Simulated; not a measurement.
# KF (Fm-3m): F_i (8-fold void), q = 0, part 3 of 3

How does the lattice of KF (Fm-3m) respond to F_i (8-fold void) at charge 0, and which states lie at the filling edge? The model is a cell of 54 host atoms with 1 F put in.

Plane-wave PAW DFT, PBEsol and HSE06; relaxation and single points of a defect supercell.

So far. Step 3 (Geometry, HSE06): Among the atoms that came to bonding distance: F44–F55 1.85 Å (from 2.03).

## 4. Levels and charges at this geometry

Level of this step: plane-wave PAW DFT, HSE06; single point of a supercell; PAW set soft_1.

The energy is taken again at one point at (¼, ¼, ¼), on the same structure. This run also reports how far each state near the gap is spread, and the spin density at the nuclei.

The sampling is now one point at (¼, ¼, ¼).

Input file q0_M1.hybq/input.yaml:

```yaml
crystal:
  checkpoint: "../q0_M1.hrelax.run"
  host: checkpoint
basis:
  ecutwfc: 420
  xc_grid: 2
hamiltonian:
  xc: hse06
  pseudopotentials: { kind: paw, paw: { folder: soft_1 } }
kpoints:
  mp_grid: { grid: [1, 1, 1], shift: [0.25, 0.25, 0.25] }
magnetization:
  spin_polarized: true
  initial_magnetization: 1
  spin_locking: { lock_magnetization: hard }
scf:
  occupations: { method: fixed }
  max_iter: 60
output:
  forces: true
  charged_corrections:
    epsilon: 2.02
    static_epsilon: 6.21
    defect_position: [0.75, 0.75, 0.083333]
  eigenvalues: true
  eigenstates: { localisation: true }
  populations: true
  efg: {}
  write_density: true
  write_potential: true
  volumetric_format: npy
checkpoint:
  read: "../q0_M1.hrelax.run"
  write: "../q0_M1.hybq.run"
  compress: false
  write_wavefunctions: false
  write_every: 100000
```

On the command line:

```console
> dft run input.yaml --threads 4 --pin off --max-ram 14131MiB --backend cpu --events-out ev --progress --plain --runs-dir out
```

Numbers of over 12 decimals in the logs are rounded to 6 here.

What it wrote:

```text
[...]
Warning: kpoints.mp_grid.shift: disabling space-group detection — at a shift other than 0 and half a step a hybrid functional's run that is held to the crystal's symmetry can end above its lowest state, and by default nothing tells of it, so the full k-mesh [...]
[...]
Crystal: 55 atoms, lattice volume = 1009.949 Å³
Basis set: ecut = 420 eV, 19795 PW (Γ), exchange–correlation on 160×160×160 points (8 copies of the dense FFT grid, shifted against one another)
Bands: 275, of which v1, the nominal top of the filled ones, is band 220 counted from 1 (219 counted from 0)
Symmetry: 1 space group operations
k-points: 1
[...]
Stability of the state it starts from, as read at its close in the collinear treatment: not read, because the functional holds exact exchange (a hybrid, or Hartree-Fock), whose exchange loop this test does not read (fock_operator); its run was given moments
[...]
atom  51  K  V_zz =    -2.158544   η = 0.3022   by run symmetry: not_imposed
[...]
atom  54  F  V_zz =    -0.256162   η = 0.8073   by run symmetry: not_imposed
[...]
atom  55  F  V_zz =   +24.771584   η = 0.0545   by run symmetry: not_imposed
[...]
--- Band table (eV) ---
[...]
--- Löwdin populations: 55 sites ---
  site symbol       q [e]    m [muB]
     0      K      8.1268    -0.0000
     1      F      7.7995     0.0083
  [... 10 atoms left out ...]
    12      K      8.1284    -0.0013
  [... 18 atoms left out ...]
    31      F      7.8004     0.0067
  [... 4 atoms left out ...]
    36      K      8.1274     0.0000
  [... 6 atoms left out ...]
    43      F      7.4091     0.5014
    44      K      8.1286    -0.0013
  [... 3 atoms left out ...]
    48      K      8.1251     0.0004
    49      F      7.8043     0.0001
    50      K      8.1251     0.0005
  [... 2 atoms left out ...]
    53      F      7.8043     0.0001
    54      F      7.4162     0.4931
  spilling = 0.004191 (of n_electrons = 439.000000)
[key lines of the parts left out:]
Magnetization: 1.0000 μB (220.0000 up, 219.0000 down)
Free energy (F): -64240.664143 eV
Fermi energy:    0.133254 (↑ 0.133254, ↓ 0.091994) eV
```

Run time: 12 min. Hardware: 4 threads of Arm Neoverse V1, shared host; peak memory 4.8 GiB; 46 min of CPU time.

The column dr2 measures how far the density is from self-consistency, as an energy; F and HF (Harris–Foulkes) agree once it is small.

Under HSE06 at one point at (¼, ¼, ¼) the largest force component on this structure is 0.03 eV/Å.

States next to the filling edge at the first k-point, on the run's own zero (eigenstates.tsv). The participation number counts the atoms that a state is spread over, of 55; bands count from 0.

| spin | band | energy (eV) | occupation | participation | largest share on | share |
| --- | --- | --- | --- | --- | --- | --- |
| down | 213 | 0.030 | 1.00 | 19.4 | F2 | 0.10 |
| down | 214 | 0.046 | 1.00 | 13.6 | F32 | 0.20 |
| down | 215 | 0.047 | 1.00 | 11.4 | F32 | 0.23 |
| down | 216 | 0.064 | 1.00 | 6.3 | F2 | 0.36 |
| down | 217 | 0.067 | 1.00 | 2.8 | F32 | 0.59 |
| down | 218 | 0.092 | 1.00 | 1.9 | F2 | 0.72 |
| down | 219 | 4.104 | 0.00 | 2.2 | F44 | 0.48 |
| down | 220 | 8.629 | 0.00 | 54.4 | F46 | 0.02 |
| down | 221 | 9.972 | 0.00 | 54.1 | F24 | 0.02 |
| down | 222 | 10.603 | 0.00 | 48.8 | F48 | 0.03 |
| down | 223 | 10.625 | 0.00 | 48.1 | K29 | 0.03 |
| up | 214 | 0.022 | 1.00 | 17.2 | F32 | 0.10 |
| up | 215 | 0.028 | 1.00 | 20.2 | F32 | 0.08 |
| up | 216 | 0.043 | 1.00 | 6.7 | F32 | 0.31 |
| up | 217 | 0.048 | 1.00 | 18.5 | F38 | 0.08 |
| up | 218 | 0.061 | 1.00 | 7.7 | F2 | 0.31 |
| up | 219 | 0.133 | 1.00 | 2.9 | F2 | 0.48 |
| up | 220 | 8.625 | 0.00 | 54.5 | F46 | 0.02 |
| up | 221 | 9.968 | 0.00 | 54.1 | F46 | 0.02 |
| up | 222 | 10.598 | 0.00 | 48.6 | F48 | 0.03 |
| up | 223 | 10.617 | 0.00 | 48.5 | K29 | 0.03 |
| up | 224 | 10.623 | 0.00 | 47.2 | K43 | 0.04 |

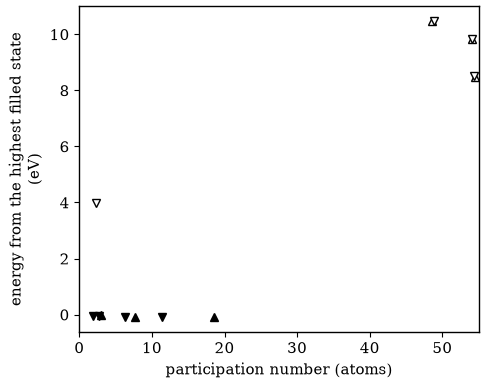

States next to the filling edge at the first k-point: energy against spread. Filled marks are occupied, open marks empty; triangles up and down are the spins.

Under HSE06 at one point at (¼, ¼, ¼), the highest filled state is spin up, spread over 3 of 55 atoms, and the lowest empty one, 3.97 eV above it, is spin down, spread over 2 of 55 atoms.

Löwdin populations of the atoms near the centre, and their excess over far atoms of the same element, which can also hold differences between inequivalent host sites (the log counts sites from 0):

| atom | distance from the centre (Å) | electrons | excess |
| --- | --- | --- | --- |
| F55 | 1.57 | 7.416 | -0.388 |
| K13 | 2.25 | 8.128 | 0.002 |
| K37 | 2.30 | 8.127 | 0.001 |
| F50 | 2.33 | 7.804 | 0.000 |
| F54 | 2.34 | 7.804 | 0.000 |
| F32 | 2.35 | 7.800 | -0.004 |
| K51 | 2.49 | 8.125 | -0.002 |
| K49 | 2.50 | 8.125 | -0.002 |

The largest moments in the atoms' spheres: F44 0.48, F55 0.47, F2 0.01, F32 0.01, K45 0.00, K13 0.00 μB.

Contact couplings A = (2/3) μ0 ge μB gN μN ρs / (2S h), for each element's most abundant magnetic isotope:

| atom | isotope | distance from the centre (Å) | contact spin density (e/Å³) | A (MHz) |
| --- | --- | --- | --- | --- |
| F55 | 19F | 1.57 | 1.16 | 722.1 |
| F44 | 19F | 3.14 | 1.14 | 709.1 |
| F2 | 19F | 5.74 | 0.0259 | 16.1 |
| F32 | 19F | 2.35 | 0.0205 | 12.8 |
| K45 | 39K | 4.29 | -0.0282 | -0.9 |
| K13 | 39K | 2.25 | -0.0266 | -0.8 |
| F8 | 19F | 4.40 | -3.6e-4 | -0.2 |
| F12 | 19F | 4.41 | -3.5e-4 | -0.2 |
| F26 | 19F | 4.39 | -3.4e-4 | -0.2 |
| F28 | 19F | 4.39 | -3.3e-4 | -0.2 |

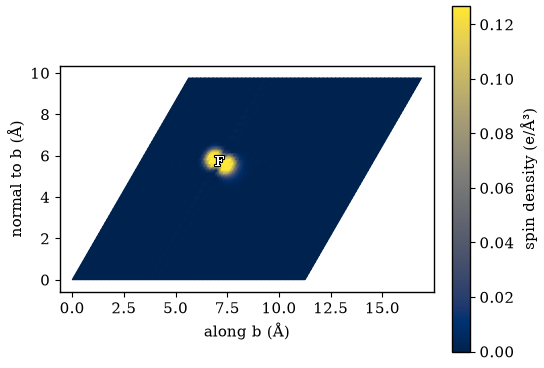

Spin density in the bc plane at fractional x = 0.750, through the centre, with atoms of F within 0.45 Å of it.

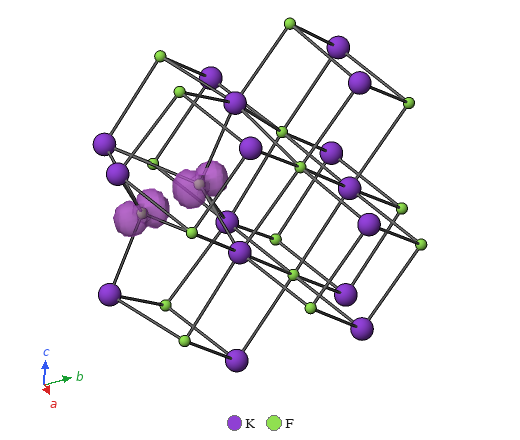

Surface of spin density = 0.14 e/Å³, which holds about 70 % of the integral of its size. Atoms within 5.5 Å of the centre are drawn.

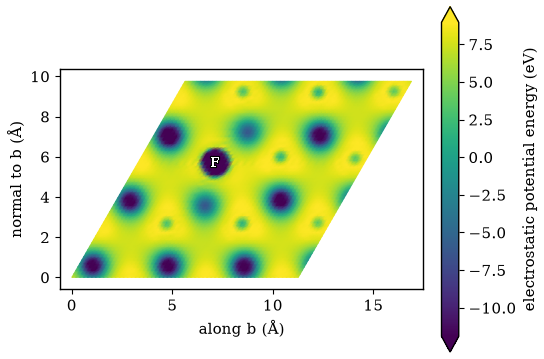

Electrostatic potential energy in the bc plane at fractional x = 0.750, through the centre, with atoms of F within 0.45 Å of it. With pseudopotentials it is smooth inside the atoms' cores, unlike the true potential.

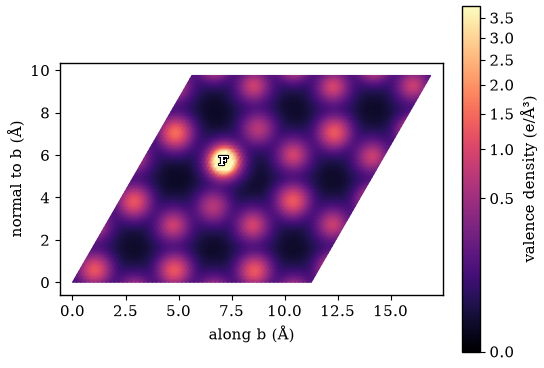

Valence density in the bc plane at fractional x = 0.750, through the centre, with atoms of F within 0.45 Å of it. It is the smooth field of the valence electrons, not physical close to the nuclei. The colour scale is stretched toward low values.

From the caveats of place-levels on the HSE06 run of this state at one point at (¼, ¼, ¼), each cut to its opening words:

- charge 0 (1 μB): its displacements don't fall off away from the defect: farther atoms stand 0.07 Å off the host's places
- charge 0 (1 μB): flagged: stability check not made

## 5. Summary of results

| Item | Value |
| --- | --- |
| charge | 0 |
| total moment | 1.00 μB, locked in the input |
| energy gained in the first finished relaxation of this state as set up | 1.02 eV, from the start as set up |
| largest displacement from the places given at the start (HSE06) | 1.61 Å, counted against the far atoms |
| neighbours of F55 (HSE06) | F 1.85, K 2.41, K 2.42, K 2.66, K 2.78, F 2.92 Å |
| highest filled state at the first k-point | spin up, spread over 3 of 55 atoms |
| lowest empty state at the first k-point | 3.97 eV above it, spin down, spread over 2 of 55 atoms |
| largest moment in an atom's sphere | 0.48 μB on F44, 3.1 Å from the centre; 1 other comes within a tenth of that |
| largest contact hyperfine coupling | 722 MHz (19F, F55) |

**Reading.** At charge 0 the cell relaxes by 1.02 eV from its start (a figure that depends in part on that start) in its first finished relaxation; after the last one (HSE06) atoms stand up to 1.61 Å from the places given at the start; at the first k-point the highest filled state is spread over 3 of 55 atoms and the lowest empty one lies 3.97 eV above it. place-levels (HSE06) holds charge 0 at 1 μB, and puts (0/−1) at 2.71 eV above the valence top, with a gap of 8.29 eV. The energy fell by 1.024 eV from the randomly displaced start; against the sites as typed, F55 ends farthest off, by 1.10 Å, once the mean shift is taken out. F55 ends 1.11 Å from where it was put, so the defect's name tells the start alone. Under HSE06, from the first step to the last the energy fell by 0.153 eV, and the largest move was 0.67 Å (F55). Limits: one k-point off the zone centre stands for the whole zone.

[Logs are printed without paths, hosts, clocks, repeated set-up lines and the standing remarks that a program may print on its own settings, such as how far it seeks lower states.]

[Hosts, paths, dates, database ids (printed as entryN), source tags and the programs' standing remarks are cut or masked in the printed files.]

[A defect's name tells the site on which it was built; relaxed atoms can leave that site.]

[For some hosts the program warned that the k-mesh of the response run may be too coarse for force constants and the static dielectric constant; such warnings are not shown here.]
